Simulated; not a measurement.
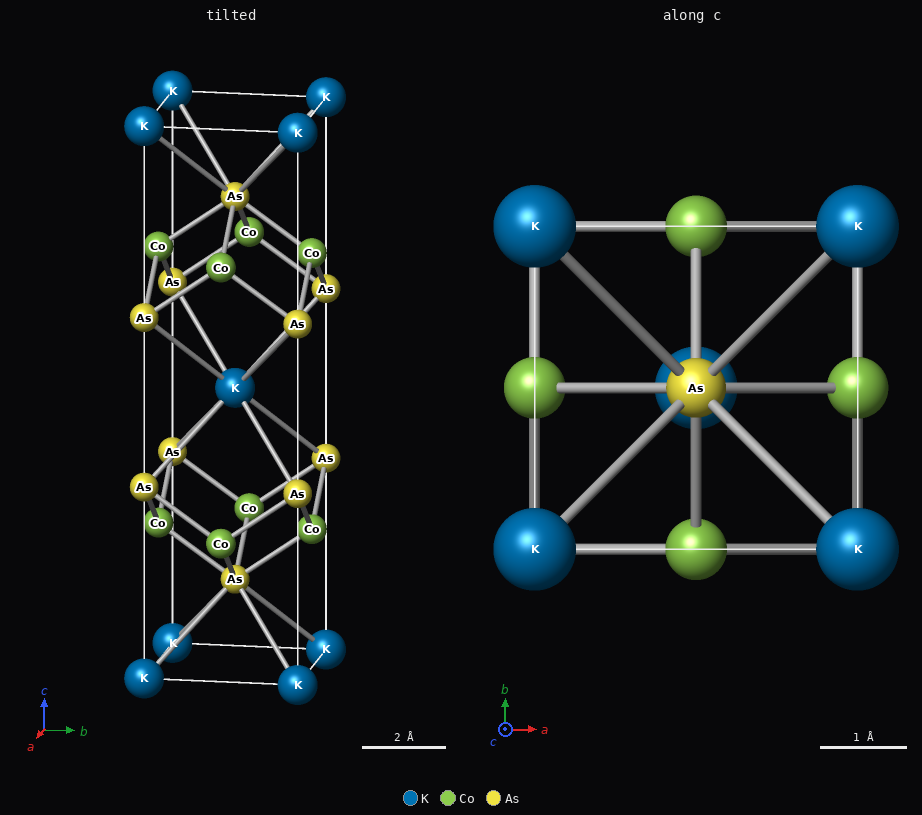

Structure drawing (ball-and-stick), viewed slightly off an axis and along the c axis. The lines enclose the conventional unit cell; boundary atoms appear with their images. Cell: a = 3.78 Å, b = 3.78 Å, c = 13.76 Å, α = 90.00°, β = 90.00°, γ = 90.00°.

The model was built from a structure listed in the Materials Project. Earlier steps of the study may have refined or changed the cell and positions. The program was used for an electronic-structure calculation on it.

Summary of the structure:

Answer. Its composition is KCo$_{2}$As$_{2}$. The lattice is body-centred tetragonal and the space group I4/mmm (No. 139). The cell has 10 atoms, namely 2 K, 4 Co, 4 As. The coordination shell of K holds eight As in a cubic arrangement at about 3.4 Å. Co is coordinated by four As in a tetrahedral arrangement at about 2.3 Å. Each As atom has four Co and four K (about 2.3 Å to Co, 3.4 Å to K) around it. Not all metal-metal contacts are counted. With all bonds counted the structure is a three-dimensional framework. Leaving out the bonds to K, what remains is CoAs layers parallel to (001).

Theory: DFT PBE, scalar-relativistic, plane waves, PAW. Numerical settings: plane waves up to 420 eV, k-points about 0.17 Å⁻¹ apart, Gaussian smearing of 0.1 eV, no spin polarisation (a spin-restricted run, not always the ground state).

Does it come out as a metal, or with a gap?

Answer. A metal: bands cross the Fermi level.

State the Bader charges by element.

Answer. K +0.76 e; Co +0.09 e; As -0.47 e.

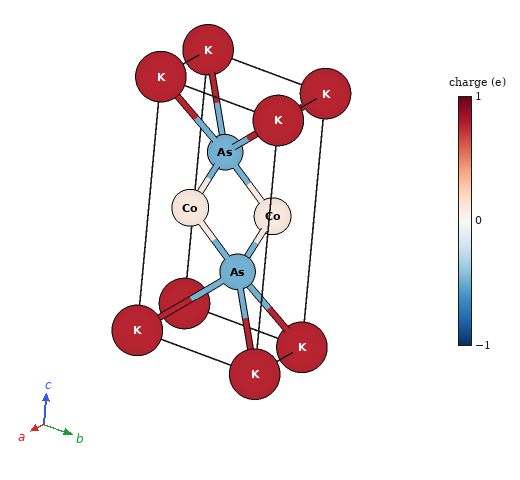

The atoms coloured by those charges. The run's cell of 5 atoms is drawn in a reduced setting, so axes and origin can differ from the first picture.

Has the structure come to rest?

Answer. Yes. All forces vanish to within 0.01 eV/Å. The pressure is 0.0 GPa, close to zero.

Timing: the PBE single point behind this (5 atoms in its input) needed 5.7 min of wall time on one thread of Arm Neoverse V1. Command: `dft run input.yaml --threads 1 --pin off --max-ram 2560MiB --backend cpu --events-out ev --progress --plain --runs-dir out`. The host was shared, so the time is rough. The program was a development build.
